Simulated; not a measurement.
# Lattice vibrations of KI along high-symmetry lines

KI, cubic, space group Fm3̄m (No. 225); a = 7.093 Å. Frequencies computed with r²SCAN by linear response on a 4 × 4 × 4 mesh of wavevectors (a plane-wave cutoff of 500 eV and 8 × 8 × 8 k-points), at the computed lattice constants. The density of states is smoothed a little.

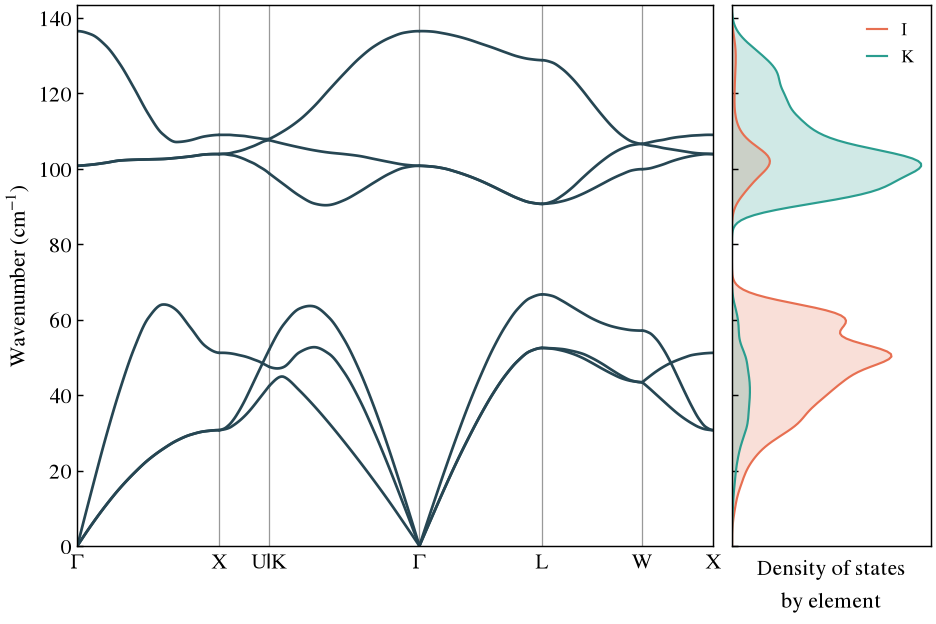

On the lines shown the spectrum ends at 136 cm⁻¹, at Γ. A gap from 66.7 to 90.4 cm⁻¹ parts the acoustic from the optical branches. Under the gap I carries about 90 % of the kinetic energy, over it K carries about 90 %. The slopes of the acoustic branches next to Γ give speeds of sound towards X of 1.2 km/s for the two transverse waves and 3.1 km/s for the longitudinal one. Along Γ–X, for example, the two lowest branches coincide: they are the transverse acoustic pair, which reaches 30.7 cm⁻¹ at X. With these modes the heat capacity at 300 K is 99 % of the Dulong–Petit value. Close to Γ the long-range electric field of the longitudinal optical vibrations matters: towards X the highest mode starts at 136 cm⁻¹, while without that field no zone-centre mode would lie above 101 cm⁻¹.

| point | frequencies (cm⁻¹) |
| --- | --- |
| Γ | 0.0 (3×), 101 (2×), 136 |
| X | 30.7 (2×), 51.2, 104 (2×), 109 |
| U, K | 42.4, 47.5, 52.0, 98.8, 108, 108 |
| L | 52.5 (2×), 66.7, 90.7 (2×), 129 |
| W | 43.4 (2×), 57.1, 99.9, 107 (2×) |

Run time: 24 min on 4 threads of Arm Neoverse V2, shared host (DFPT phonons, r2SCAN, KI, 2 atoms, k-mesh 8×8×8, cutoff 500 eV, q-mesh 4×4×4).
